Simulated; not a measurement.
## Cost against accuracy in the optics of H2PtO2 (model structure)

Settings are changed, step by step, from a base run on H2PtO2 (model structure). The structure is a model built here, which may or may not match a known phase.

Calculated with an electronic-structure code; DFT, PBE, plane-wave PAW, default files, scalar-relativistic, independent-particle optical response without local fields.

## (1) Set-up

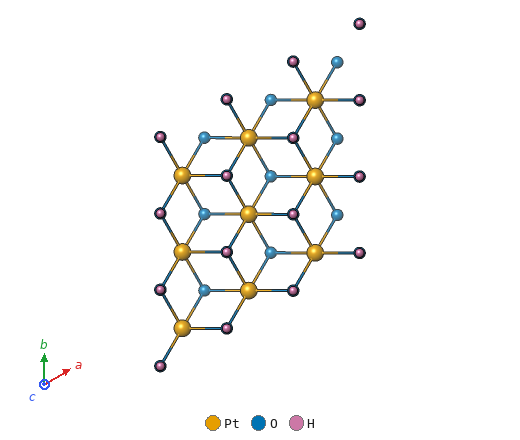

Start, viewed from above; platinum orange, oxygen blue, hydrogen pink. 3×3×1 cells are drawn. Some periodic images of atoms are drawn too.

The cell holds 5 atoms: 1 Pt, 2 O and 2 H. Its edges and angles: a = 3.262 Å, b = 3.262 Å, c = 32.034 Å, α = 90.0°, β = 90.0°, γ = 60.4°. All Ni replaced by Pt in a single layer of NiH2O2. Vacuum lies along c. The height across the vacuum is the one that the program set for its solve, not the one typed.

## (2) Relaxation

The structure was built or cut out here, so it is relaxed before any spectrum is computed.

This step: DFT, PBE, plane-wave PAW, default files, scalar-relativistic, relaxation.

Contents of input.yaml:

```yaml
crystal:
  lattice:
    - [3.26174914, 0.0, 0.0]
    - [1.61134631, 2.83594261, 0.0]
    - [0.0, 0.0, 19.98172411]
  atoms:
    - { symbol: Pt, position: [0.33172704, 0.33172704, 0.5] }
    - { symbol: O, position: [0.66345408, 0.66345408, 0.44725202] }
    - { symbol: O, position: [0.0, 0.0, 0.55274798] }
    - { symbol: H, position: [0.66348674, 0.66348674, 0.39698205] }
    - { symbol: H, position: [0.99996735, 0.99996735, 0.60301795] }
  periodic: [true, true, false]
kpoints:
  mp_grid: { grid: [9, 9, 1] }
scf:
  occupations: { method: fermi_dirac, width: 0.05 }
hamiltonian:
  xc: pbe
  pseudopotentials: { kind: paw }
output:
  forces: true
  stress: true
relax:
  f_tol: 0.02
  max_steps: 50
  cell: {}
```

Launch:

```
dft run input.yaml --threads 4 --pin off --max-ram 8192MiB --backend cpu --events-out ev --progress --plain --runs-dir out
```

Numbers of over 12 decimals in the logs are rounded to 6 here.

The log of the run:

```text
[...]
cell:  # Å, volume = 383.6841 Å³
    - [3.617692, -0.174814, 0]
    - [1.635194, 3.231779, 0]
    - [0, 0, 32.033905]
  atoms:
    - { symbol: Pt, position: [0.331727, 0.331727042, 0.311884] }
    - { symbol: O, position: [0.646584, 0.646584, 0.287983] }
    - { symbol: O, position: [0.016870, 0.016870, 0.335785] }
    - { symbol: H, position: [0.646661, 0.646661, 0.257534] }
    - { symbol: H, position: [1.016794, 1.016794, 0.366234] }
[key lines of the parts left out:]
SCF converged after 7 iterations
Free energy (F): -13686.210339 eV
Fermi energy:    -2.497250 eV
P = ½ c Tr σ = 0.0371 N/m
```

Run time: 17 s. Hardware: 4 threads of AMD EPYC 9R45, shared host; peak memory 0.87 GiB.

With the open boundary the program solves in a cell lengthened to 32.0 Å along the normal; volumes below are of that cell.

The steps of the relaxation:

```csv
step,energy less that of the first step (eV),largest force component (eV/Å),volume (Å³)
1,0.0000,0.8044,296.32
2,-0.4113,0.5661,324.94
3,-0.6268,0.0651,354.68
4,-0.6300,0.0568,362.81
5,-0.6378,0.0359,361.05
6,-0.6136,0.3414,357.72
7,-0.6420,0.0377,360.63
8,-0.6364,0.1365,359.91
9,-0.6449,0.0080,361.07
10,-0.6446,0.0071,361.53
11,-0.6448,0.0036,361.30
12*,-0.7897,0.0155,361.30
13,-0.8174,0.0241,373.66
14,-0.8154,0.1745,383.53
15,-0.8231,0.0528,381.88
16,-0.8233,0.0207,381.88
17,-0.8233,0.0049,381.81
18*,-0.8424,0.0073,381.81
19,-0.8421,0.0182,383.68
20*,-0.8433,0.0185,383.68
```

Relaxation steps marked * repeat the geometry before them on a plane-wave basis chosen anew for their cell, so energy and pressure can jump there. Relaxation steps 6, 8 were tried and not accepted.

Forces are held to the 4 operations that the run works with; a distortion that breaks them can't arise in this run.

```csv
cell as run,before,after,change
a (Å),3.262,3.622,+11.0 %
b (Å),3.262,3.622,+11.0 %
γ (°),60.40,65.93,+9.2 %
```

The atoms that moved most (Å, along periodic axes as changes of fractional coordinates times the final cell, across vacuum about the mean position):

```csv
atom,dx,dy,dz,length
H5,0.088,0.051,-0.317,0.333
H4,-0.088,-0.051,0.317,0.333
O2,-0.089,-0.052,0.288,0.306
O3,0.089,0.052,-0.288,0.306
```

The relaxation ends with a largest force component of 0.018 eV/Å.

## (3) Spectrum

With the density converged, the vertical transitions are summed over the zone.

This step: DFT, PBE, plane-wave PAW, default files, scalar-relativistic, independent-particle optical response without local fields.

Contents of input.yaml:

```yaml
crystal:
  lattice:
    - [3.6176921598, -0.174814106, 0.0]
    - [1.6351938517, 3.2317793245, 0.0]
    - [0.0, 0.0, 18.48]
  atoms:
    - { symbol: Pt, position: [0.331727042, 0.331727042, 0.5] }
    - { symbol: O, position: [0.6465844378, 0.6465844378, 0.4585694322] }
    - { symbol: O, position: [0.0168696462, 0.0168696462, 0.5414305678] }
    - { symbol: H, position: [0.6466605197, 0.6466605197, 0.4057876322] }
    - { symbol: H, position: [1.0167935643, 1.0167935643, 0.5942123678] }
kpoints:
  mp_grid: { grid: [11, 11, 1] }
scf:
  occupations: { method: fermi_dirac, width: 0.05 }
hamiltonian:
  xc: pbe
  pseudopotentials: { kind: paw }
output:
  optics:
    e_range: [0, 12]
    de: 0.05
    sigma: 0.05
    drude_damping: 0.1
    nscf_kmesh: { grid: [16, 16, 1] }
    bands: { spectra_wanted_up_to: 12 }
```

The log of the run:

```text
[...]
Crystal: 5 atoms, lattice volume = 221.343 Å³
Basis set: ecut = 420 eV, 4301 PW (Γ)
Bands: 21, of which v1, the nominal top of the filled ones, is band 16 counted from 1 (15 counted from 0)
[...]
k-points: 36 of 121
[...]
SCF 1 converged in 10 iterations: F = -13686.214060 eV  dr2 = 1.24e-12
[...]
SCF converged after 10 iterations
Free energy (F): -13686.214060 eV
[...]
Fermi energy:    0.009986 eV
[...]
(head of the table of spectra)
# intraband_term = drude
# n_periodic_directions = 2
# eps1_interband_at_0(xx yy zz xy xz yz) = 9.581668 16.838033 1.842343 -6.385541 0.013250 0.007711
# eps1_interband_at_0_completed(xx yy zz) = 9.658538 16.918245 1.911504
# k_sum = mesh_cells
# eps2_relative_error = 0.0017
# drude_weight_relative_error = 0.0023
# eps1_interband_at_0_relative_error = 0.0139
# f_sum_interband_n_eff(xx yy zz) = 13.065454 12.279085 14.756319
# f_sum_interband_n_eff_momentum_only(xx yy zz) = 10.774157 10.116689 12.357168
# fermi_ev = 0.019025
# fermi_mp_grid = 16 16 1
# fermi_mp_shift = 0 0 0
# occupation_method = fermi_dirac
# smearing_width_ev = 5e-2
# drude_damping_ev = 1e-1
# drude_plasma_energy_squared_ev2(xx yy zz xy xz yz) = 3.161638 4.046923 0.000000 -0.779044 0.000000 0.000000
# drude_plasma_energy_ev(xx yy zz) = 1.778099 2.011697 0.000000
# f_sum_intraband_n_eff(xx yy zz) = 0.507532 0.649645 0.000000
# f_sum_n_eff(xx yy zz) = 13.572985 12.928730 14.756319 of n_electrons = 32.000000
```

It took 23 s on 4 threads; peak memory 2 GiB.

This step gave:

| Quantity | Value |
| --- | --- |
| strongest absorbance peak | 5.963 eV |
| peak absorbance | 7.798 % |
| bands summed | 57 |
| spectra valid up to | 18.06 eV |
| program's estimate of the k-sum error in Im epsilon | 0.17 % |
| electrons in the f-sum | 13.57 |

The absorbance of the free sheet has structure finer than the step of the table below, so its rows give means over 0.5 eV, whole bins alone (the curve runs from 0.3 to 12 eV). Peaks (eV: height): E ∥ x 1.45: 4.62, 4.45: 5.21, 5.95: 7.77, 7.95: 6.24, 8.95: 6.63, 10.30: 7.12, 11.50: 5.55; E ∥ y 4.30: 5.66, 4.50: 5.33, 5.95: 5.61, 7.95: 3.97, 8.95: 4.51, 10.35: 5.46, 11.45: 6.46.

The absorbance of the free sheet by photon energy; means over each step:

```csv
photon energy (eV),E ∥ x (%),E ∥ y (%)
1.0,0.984,0.697
1.5,3.40,1.58
2.0,2.81,2.43
2.5,1.57,2.41
3.0,0.807,1.18
3.5,0.862,0.747
4.0,1.56,2.25
4.5,4.39,4.75
5.0,3.90,3.89
5.5,4.96,4.26
6.0,5.94,4.41
6.5,3.60,2.73
7.0,3.53,2.94
7.5,4.22,3.53
8.0,5.26,3.54
8.5,3.45,2.59
9.0,5.15,3.52
9.5,3.33,2.42
10.0,5.12,3.69
10.5,5.83,4.55
11.0,4.95,4.20
11.5,4.86,5.18
```

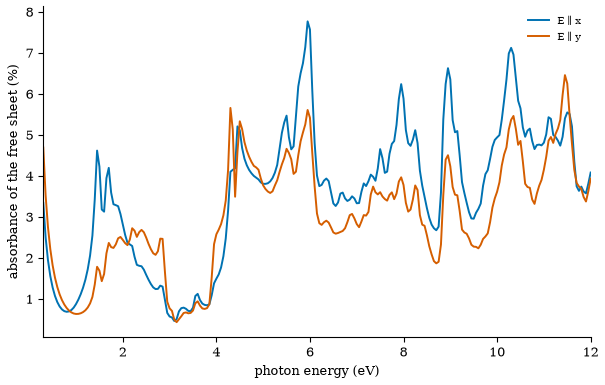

Absorbance of the free sheet, plotted against photon energy.

## (4) Uniaxial strain, x +4.0 %

How does the response follow a deformation of the cell?

Changes to input.yaml since step 3:

```diff
@@ -2,4 +2,4 @@
   lattice:
-    - [3.6176921598, -0.174814106, 0.0]
-    - [1.6351938517, 3.2317793245, 0.0]
+    - [3.7623998462, -0.174814106, 0.0]
+    - [1.7006016058, 3.2317793245, 0.0]
     - [0.0, 0.0, 18.48]
@@ -12,3 +12,3 @@
 kpoints:
-  mp_grid: { grid: [11, 11, 1] }
+  mp_grid: { grid: [10, 11, 1] }
 scf:
@@ -24,3 +24,3 @@
     drude_damping: 0.1
-    nscf_kmesh: { grid: [16, 16, 1] }
+    nscf_kmesh: { grid: [14, 16, 1] }
     bands: { spectra_wanted_up_to: 12 }
```

The log of the run:

```text
[...]
Crystal: 5 atoms, lattice volume = 230.197 Å³
Basis set: ecut = 420 eV, 4505 PW (Γ)
Bands: 21, of which v1, the nominal top of the filled ones, is band 16 counted from 1 (15 counted from 0)
[...]
k-points: 56 of 110
[...]
SCF 1 converged in 10 iterations: F = -13686.173147 eV  dr2 = 5.62e-12
[...]
SCF converged after 10 iterations
Free energy (F): -13686.173147 eV
[...]
Fermi energy:    -0.319913 eV
[...]
(head of the table of spectra)
# intraband_term = drude
# n_periodic_directions = 2
[...]
# eps1_interband_at_0_completed(xx yy zz) = 28.105081 17.579649 1.862218
# k_sum = mesh_cells
# eps2_relative_error = 0.0006
# drude_weight_relative_error = 0.0023
# eps1_interband_at_0_relative_error = 0.0089
# f_sum_interband_n_eff(xx yy zz) = 12.687754 12.229508 14.494267
# f_sum_interband_n_eff_momentum_only(xx yy zz) = 10.528694 10.129794 12.190234
# fermi_ev = -0.323256
# fermi_mp_grid = 14 16 1
# fermi_mp_shift = 0 0 0
# occupation_method = fermi_dirac
# smearing_width_ev = 5e-2
# drude_damping_ev = 1e-1
[...]
# drude_plasma_energy_ev(xx yy zz) = 1.929402 1.878347 0.000000
# f_sum_intraband_n_eff(xx yy zz) = 0.621484 0.589029 0.000000
# f_sum_n_eff(xx yy zz) = 13.309239 12.818537 14.494267 of n_electrons = 32.000000
```

The job ended after 35 s (4 threads; peak memory 2.4 GiB).

Numbers from this step:

- strongest absorbance peak: 5.560 eV
- peak absorbance: 7.668 %
- spectra valid up to: 17.90 eV
- program's estimate of the k-sum error in Im epsilon: 0.06 %
- electrons in the f-sum: 13.31

The atoms keep their fractional positions in the strained cell; they aren't relaxed.

The absorbance of the free sheet, E ∥ x has structure finer than the step of the table below, so its rows give means over 0.5 eV, whole bins alone (the curve runs from 0.3 to 12 eV). Peaks (eV: height): base run 1.45: 4.62, 4.45: 5.21, 5.95: 7.77, 7.95: 6.24, 8.95: 6.63, 10.30: 7.12, 11.50: 5.55; uniaxial strain, x +4.0 % 1.30: 5.24, 4.10: 4.01, 5.10: 4.58, 5.55: 7.65, 8.00: 5.30, 9.00: 5.62, 9.85: 5.92.

The runs together, line E ∥ x. Absorbance of the free sheet, E ∥ x against photon energy; means over each step:

```csv
photon energy (eV),base run (%),"uniaxial strain, x +4.0 % (%)"
1.0,0.984,1.82
1.5,3.40,3.24
2.0,2.81,2.21
2.5,1.57,1.24
3.0,0.807,0.505
3.5,0.862,1.02
4.0,1.56,3.22
4.5,4.39,3.28
5.0,3.90,4.00
5.5,4.96,5.42
6.0,5.94,4.02
6.5,3.60,3.19
7.0,3.53,3.42
7.5,4.22,3.76
8.0,5.26,4.86
8.5,3.45,3.68
9.0,5.15,4.66
9.5,3.33,4.29
10.0,5.12,5.56
10.5,5.83,4.70
11.0,4.95,4.08
11.5,4.86,3.74
```

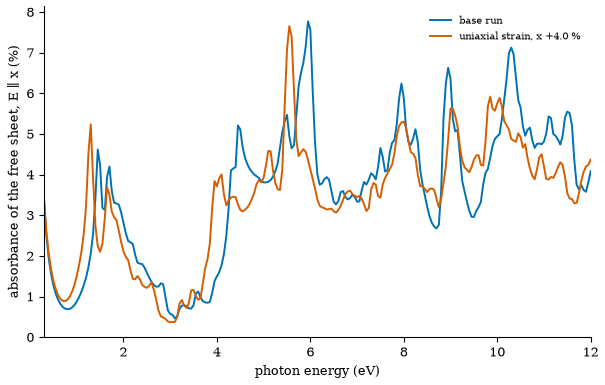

Absorbance of the free sheet, E ∥ x against photon energy.

The strongest peak goes from 5.96 to 5.56 eV, at 1.5 times the base run's time.

## (5) Results

| Item | Value |
| --- | --- |
| strongest absorbance peak | 5.96 eV |
| peak absorbance | 7.80 % |

**Reading.** In the base run the highest peak of the absorbance, the carriers’ rise at the lowest energies apart, is 7.8 % of normally incident light, at 5.96 eV (E ∥ x, up to 12 eV). The carriers' damping of 0.1 eV is typed, not computed; it shapes the response at the lowest energies. The run has no spin polarisation; magnetic order or correlation, untested here, could change the spectrum. Spin-orbit coupling is left out although heavy atoms are present. In the base run the cell is 18.5 Å high, and the in-plane polarisability is (ε − 1) times that height over 4π; a run in another cell uses its own height. The Fermi-Dirac width of 0.05 eV acts as an electron temperature of 580 K in the carriers' term.

[Logs are printed without paths, hosts, clocks, repeated set-up lines and the standing remarks that a program may print on its own settings, such as how far it seeks lower states.]

[Hosts, paths, dates, database ids (printed as entryN), source tags and the programs' standing remarks are cut or masked in the printed files.]
